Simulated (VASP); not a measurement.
# BaTiO3: the relaxed cell at several levels

How close do the usual functionals, with and without dispersion, come to the cell of BaTiO3? The levels: LDA, PBEsol, PBE, r2SCAN, PBE + D3(BJ), r2SCAN + rVV10, PBE + D4 and SCAN. The start is a cell from a database of measured crystal structures.

Calculated with VASP 6.6.1; LDA; plane waves and PAW (Ba_sv, Ti_sv, O), in the first sound run; inputs show where later runs differ.

The experiments to compare with:

“Bandgap Narrowing of BaTiO3-Based Ferroelectric Oxides through Cobalt Doping for Photovoltaic Applications” (2023, pmc:10745005) reports for BaTiO3, tetragonal perovskite, by powder XRD, Rietveld refinement (undoped calcined powder, 300 K): lattice constant a (a = b, x = 0) 3.9943 ± 0.001 Å.

Most raw output is cut from this account.

The database entry behind the starting cell differs from later determinations by our own check (c/a about 0.6 % short), so it need not match the best structure at ambient conditions.

### 1. The starting structure

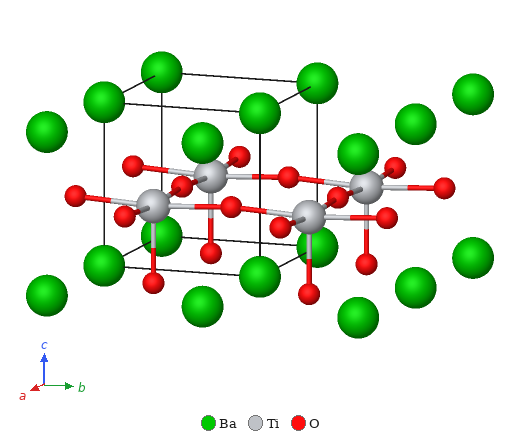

The starting structure, seen slightly off an axis (barium green, titanium light grey, oxygen red). 2×2×1 cells are drawn. Some periodic images of atoms are drawn too.

### 2. Relaxation with LDA

Properties are meant for the cell that this level of theory prefers, so cell and atoms are relaxed first (ISIF = 3) until forces and stress are small; EDIFFG sets the threshold. LDA, the lowest rung, knows the local density alone.

The input, INCAR:

```
SYSTEM = BaTiO3
PREC = Accurate
ENCUT = 560
EDIFF = 1E-06
NELM = 100
ISMEAR = -1
SIGMA = 0.05
LREAL = .FALSE.
ALGO = Normal
GGA = CA
NBANDS = 26
LASPH = .TRUE.
LORBIT = 11
LWAVE = .FALSE.
LCHARG = .FALSE.
KPAR = 4
IBRION = 2
NSW = 60
ISIF = 3
EDIFFG = -0.01
```

The input, POSCAR:

```
BaTiO3
1.0
    3.9998000000      0.0000000000      0.0000000000
    0.0000000000      3.9998000000      0.0000000000
    0.0000000000      0.0000000000      4.0180000000
Ba Ti O
1 1 3
Direct
    0.0000000000      0.0000000000      0.0000000000
    0.5000000000      0.5000000000      0.4900000000
    0.5000000000      0.5000000000      0.0190000000
    0.5000000000      0.0000000000      0.5170000000
    0.0000000000      0.5000000000      0.5170000000
```

The input, KPOINTS:

```
Automatic mesh
0
Gamma
6 6 6
0 0 0
```

The projector-augmented-wave data sets are Ba_sv, Ti_sv and O (PBE family, release 64).

Started as:

```
$ mpirun -np 4 vasp_std
```

The job ended after 82 s (4 MPI ranks of Intel Xeon Platinum 8488C (Sapphire Rapids), shared host; peak memory 0.86 GiB).

This run has no spin polarisation, although Ti can carry a moment. The gap is read on the k-mesh alone, so it is an upper bound where the band edges lie off the mesh. Harder data sets than Ba_sv exist (the GW ones), and pressures, volumes and forces can shift noticeably with them. The PAW data sets were made with PBE, though LDA sets exist; this is a small mismatch. The run keeps the 8 symmetry operations of its start, so it cannot find a distortion of lower symmetry.

Relaxation path:

```
step  energy less that of the first step (eV)  largest force (eV/Å)  pressure (GPa)  volume (Å³)
   1                                   0.0000                0.3647           -6.43        64.28
   2                                   0.0160                0.4339            8.64        59.60
   3                                  -0.0492                0.0659            0.02        62.04
   4                                  -0.0492                0.0646            0.10        62.00
   5                                  -0.0504                0.0397            0.13        62.01
   6                                  -0.0506                0.0409            0.12        62.01
   7                                  -0.0508                0.0236           -0.07        62.10
   8                                  -0.0508                0.0211           -0.12        62.11
   9                                  -0.0508                0.0138            0.10        62.06
  10                                  -0.0508                0.0074            0.04        62.08
```

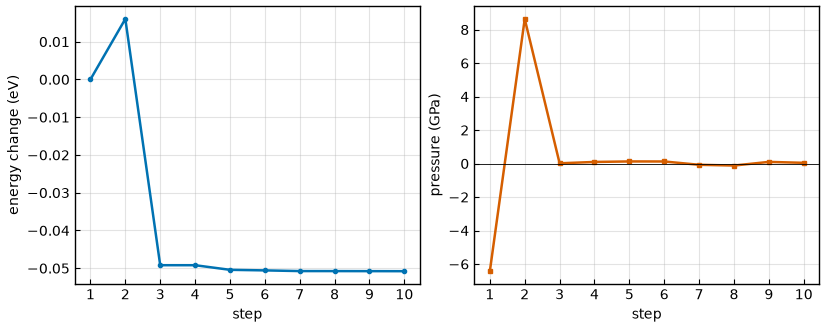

Energy and pressure along the relaxation.

```
conventional cell, symmetrised  before  after  change
                         a (Å)   4.000  3.943  -1.4 %
                         b (Å)   4.000  3.943  -1.4 %
                         c (Å)   4.018  3.992  -0.6 %
              volume (Å³/atom)   12.86  12.42  -3.4 %
```

The atoms that moved most (Å, as changes of fractional coordinates times the final cell):

```
atom     dx     dy      dz  length
  O3  0.000  0.000   0.014   0.014
  O4  0.000  0.000  -0.009   0.009
  O5  0.000  0.000  -0.009   0.009
 Ba1  0.000  0.000   0.007   0.007
```

The relaxed structure:

```xyz
5
Lattice="3.9435 0.0000 0.0000 0.0000 3.9435 0.0000 0.0000 0.0000 3.9919" Properties=species:S:1:pos:R:3 pbc="T T T"
Ba    0.0000    0.0000    0.0075
Ti    1.9717    1.9717    1.9523
O     1.9717    1.9717    0.0897
O     1.9717    0.0000    2.0551
O     0.0000    1.9717    2.0551
```

This step gave:

* electrons: 40
* bands: 26
* irreducible k-points: 40
* symmetry operations: 8
* free energy (TOTEN): -44.32 eV
* Fermi energy: 4.666 eV
* pressure: 0.04433 GPa
* metallic: no
* valence top at k: 0.5, 0.5, 0.5
* conduction bottom at k: 0, 0, 0
* least direct gap at k: 0, 0, 0
* SCF cycles over all ionic steps: 74
* gap on the k-mesh: 1.744 eV
* least direct gap on the k-mesh: 2.040 eV

It ends with a largest force of 0.007 eV/Å and a pressure of 0.04 GPa. The volume lies -3.4 % from that of the database's start, which holds the thermal and zero-point expansion of its experiment. LDA is known to overbind. The conventional cell has a = 3.943 and c = 3.992 Å.

### 3. Relaxation with PBEsol

This step: PBEsol; plane waves and PAW (Ba_sv, Ti_sv, O) (VASP 6.6.1).

PBEsol restores the gradient expansion of exchange and is tuned for the cells of solids.

INCAR: that of step 2 with these lines changed.

```diff
@@ -9,3 +9,3 @@
 ALGO = Normal
-GGA = CA
+GGA = PS
 NBANDS = 26
```

POSCAR is that of step 2.

KPOINTS is that of step 2.

Started as:

```
$ mpirun -np 4 vasp_std
```

The job ended after 1.8 min (4 MPI ranks; peak memory 0.95 GiB; 7.1 min of CPU time).

The PAW data sets were made with PBE, which is usual practice but a small mismatch for other functionals.

The steps of the relaxation:

```
step  energy less that of the first step (eV)  largest force (eV/Å)  pressure (GPa)  volume (Å³)
   1                                   0.0000                0.3255           -2.03        64.28
   2                                  -0.0035                0.0376            2.50        62.78
   3                                  -0.0082                0.1429            0.49        63.41
   4                                  -0.0109                0.0834            0.33        63.55
   5                                  -0.0123                0.0954            0.10        63.82
   6                                  -0.0125                0.0937            0.12        63.76
   7                                  -0.0135                0.0561           -0.10        63.90
   8                                  -0.0139                0.0659           -0.38        64.09
   9                                  -0.0144                0.0569            0.13        63.95
  10                                  -0.0144                0.0575            0.11        63.95
  11                                  -0.0146                0.0337            0.07        63.98
  12                                  -0.0147                0.0265            0.03        64.00
  13                                  -0.0147                0.0050            0.02        64.04
```

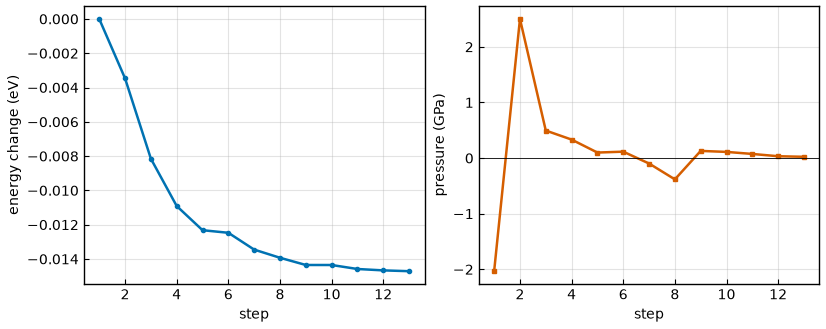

Energy and pressure along the relaxation.

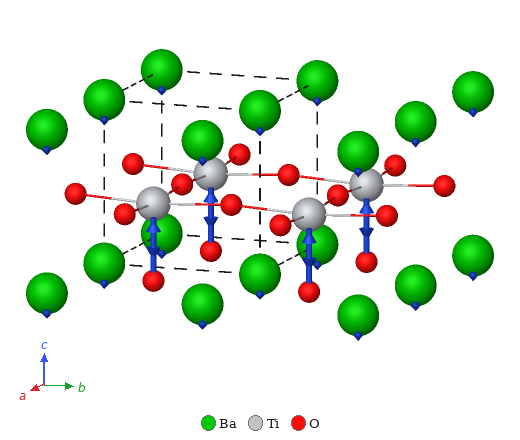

Displacements in the relaxation, exaggerated, measured against the changing cell; the longest in the cell stands for 0.04 Å. 2×2×1 cells are drawn. Some periodic images of atoms are drawn too.

```
conventional cell, symmetrised  before  after  change
                         a (Å)   4.000  3.967  -0.8 %
                         b (Å)   4.000  3.967  -0.8 %
                         c (Å)   4.018  4.069  +1.3 %
              volume (Å³/atom)   12.86  12.81  -0.4 %
```

The atoms that moved most (Å, as changes of fractional coordinates times the final cell):

```
atom     dx     dy      dz  length
  O3  0.000  0.000   0.042   0.042
 Ti2  0.000  0.000  -0.034   0.034
 Ba1  0.000  0.000  -0.007   0.007
```

Final coordinates:

```xyz
5
Lattice="3.9672 0.0000 0.0000 0.0000 3.9672 0.0000 0.0000 0.0000 4.0687" Properties=species:S:1:pos:R:3 pbc="T T T"
Ba    0.0000    0.0000   -0.0068
Ti    1.9836    1.9836    1.9601
O     1.9836    1.9836    0.1192
O     1.9836    0.0000    2.1027
O     0.0000    1.9836    2.1027
```

Numbers from this step:

* free energy (TOTEN): -42.00 eV
* Fermi energy: 4.702 eV
* pressure: 0.02285 GPa
* SCF cycles over all ionic steps: 98
* gap on the k-mesh: 1.764 eV
* least direct gap on the k-mesh: 2.195 eV

It ends at 12.81 Å³/atom, -0.4 % from the start, with 0.02 GPa left. The conventional cell has a = 3.967 and c = 4.069 Å.

### 4. Relaxation with PBE

This step: PBE; plane waves and PAW (Ba_sv, Ti_sv, O) (VASP 6.6.1).

PBE, the usual starting point, adds the gradient of the density.

INCAR: that of step 3 with these lines changed.

```diff
@@ -9,3 +9,3 @@
 ALGO = Normal
-GGA = PS
+GGA = PE
 NBANDS = 26
```

POSCAR is that of step 3.

KPOINTS is that of step 3.

Started as:

```
$ mpirun -np 4 vasp_std
```

Elapsed: 2.5 min, on 4 MPI ranks; peak memory 0.97 GiB; 10 min of CPU time.

Step by step:

```
step  energy less that of the first step (eV)  largest force (eV/Å)  pressure (GPa)  volume (Å³)
   1                                   0.0000                0.2757            4.16        64.28
   2                                  -0.0137                0.4641           -3.25        67.44
   3                                  -0.0253                0.3804           -0.42        66.13
   4                                  -0.0351                0.2319           -0.16        66.25
   5                                  -0.0417                0.1365            0.46        66.43
   6                                  -0.0475                0.1271            0.11        66.80
   7                                  -0.0514                0.1807           -0.42        67.54
   8                                  -0.0552                0.1387            0.03        67.26
   9                                  -0.0555                0.1220            0.22        67.16
  10                                  -0.0576                0.0743            0.20        67.22
  11                                  -0.0581                0.0545            0.18        67.27
  12                                  -0.0583                0.0630           -0.27        67.47
  13                                  -0.0583                0.0531           -0.15        67.41
  14                                  -0.0585                0.0185            0.05        67.37
  15                                  -0.0585                0.0164            0.04        67.37
  16                                  -0.0585                0.0162            0.03        67.38
  17                                  -0.0585                0.0131            0.02        67.40
  18                                  -0.0586                0.0064           -0.02        67.49
```

```
conventional cell, symmetrised  before  after  change
                         a (Å)   4.000  3.998  -0.1 %
                         b (Å)   4.000  3.998  -0.1 %
                         c (Å)   4.018  4.223  +5.1 %
              volume (Å³/atom)   12.86  13.50  +5.0 %
```

The atoms that moved most (Å, as changes of fractional coordinates times the final cell):

```
atom     dx     dy      dz  length
  O3  0.000  0.000   0.096   0.096
 Ti2  0.000  0.000  -0.077   0.077
 Ba1  0.000  0.000  -0.039   0.039
  O4  0.000  0.000   0.010   0.010
  O5  0.000  0.000   0.010   0.010
```

Final coordinates:

```cif
data_structure
_symmetry_space_group_name_H-M 'P 1'
_symmetry_Int_Tables_number 1
_cell_length_a 3.9976
_cell_length_b 3.9976
_cell_length_c 4.2230
_cell_angle_alpha 90.000
_cell_angle_beta 90.000
_cell_angle_gamma 90.000
_cell_volume 67.49
loop_
_atom_site_label
_atom_site_type_symbol
_atom_site_fract_x
_atom_site_fract_y
_atom_site_fract_z
_atom_site_occupancy
Ba1 Ba 0.00000 0.00000 0.99079 1
Ti2 Ti 0.50000 0.50000 0.47177 1
O3 O 0.50000 0.50000 0.04178 1
O4 O 0.50000 0.00000 0.51934 1
O5 O 0.00000 0.50000 0.51934 1
```

It ends at 13.50 Å³/atom, +5.0 % from the start, with -0.02 GPa left. The conventional cell has a = 3.998 and c = 4.223 Å.

### 5. Relaxation with r2SCAN

This step: r2SCAN; plane waves and PAW (Ba_sv, Ti_sv, O) (VASP 6.6.1).

r2SCAN adds the kinetic-energy density, costs more than a GGA and is run with LASPH.

INCAR: that of step 4 with these lines changed.

```diff
@@ -9,5 +9,5 @@
 ALGO = Normal
-GGA = PE
+METAGGA = R2SCAN
+LASPH = .TRUE.
 NBANDS = 26
-LASPH = .TRUE.
 LORBIT = 11
```

POSCAR is that of step 4.

KPOINTS is that of step 4.

Started as:

```
$ mpirun -np 4 vasp_std
```

Run time: 5.1 min. Hardware: 4 MPI ranks; peak memory 1 GiB; 20 min of CPU time.

The steps of the relaxation:

```
step  energy less that of the first step (eV)  largest force (eV/Å)  pressure (GPa)  volume (Å³)
   1                                   0.0000                0.3045            1.13        64.28
   2                                  -0.0076                0.2340           -0.87        65.13
   3                                  -0.0076                0.2286           -0.98        65.20
   4                                  -0.0131                0.1144            0.01        65.01
   5                                  -0.0133                0.0955            0.23        64.98
   6                                  -0.0154                0.0773            0.18        65.09
   7                                  -0.0170                0.0902            0.13        65.24
   8                                  -0.0162                0.1522            0.10        65.53
   9                                  -0.0173                0.1113            0.08        65.34
  10                                  -0.0183                0.0704           -0.07        65.48
  11                                  -0.0184                0.0555           -0.14        65.55
  12                                  -0.0187                0.0064            0.09        65.45
```

```
conventional cell, symmetrised  before  after  change
                         a (Å)   4.000  3.986  -0.3 %
                         b (Å)   4.000  3.986  -0.3 %
                         c (Å)   4.018  4.119  +2.5 %
              volume (Å³/atom)   12.86  13.09  +1.8 %
```

The atoms that moved most (Å, as changes of fractional coordinates times the final cell):

```
atom     dx     dy      dz  length
  O3  0.000  0.000   0.059   0.059
 Ti2  0.000  0.000  -0.046   0.046
 Ba1  0.000  0.000  -0.013   0.013
```

The relaxed structure:

```cif
data_structure
_symmetry_space_group_name_H-M 'P 1'
_symmetry_Int_Tables_number 1
_cell_length_a 3.9861
_cell_length_b 3.9861
_cell_length_c 4.1194
_cell_angle_alpha 90.000
_cell_angle_beta 90.000
_cell_angle_gamma 90.000
_cell_volume 65.45
loop_
_atom_site_label
_atom_site_type_symbol
_atom_site_fract_x
_atom_site_fract_y
_atom_site_fract_z
_atom_site_occupancy
Ba1 Ba 0.00000 0.00000 0.99692 1
Ti2 Ti 0.50000 0.50000 0.47891 1
O3 O 0.50000 0.50000 0.03340 1
O4 O 0.50000 0.00000 0.51688 1
O5 O 0.00000 0.50000 0.51688 1
```

It ends at 13.09 Å³/atom, +1.8 % from the start, with 0.09 GPa left. The conventional cell has a = 3.986 and c = 4.119 Å.

(Part 1 of 2 ends here.)

[Lines on the potential files, build, host, timing and source positions are cut from VASP's logs without a mark.]

[Logs are printed without paths, hosts, clocks, repeated set-up lines and the standing remarks that a program may print on its own settings, such as how far it seeks lower states.]

[Hosts, paths, dates, database ids (printed as entryN), source tags and the programs' standing remarks are cut or masked in the printed files.]

[A measured line is paired with the nearest computed mode of its activity, which favours agreement.]

[In band tables of VASP the shares of atoms and orbitals are scaled to a sum of 1 inside the atoms' spheres.]
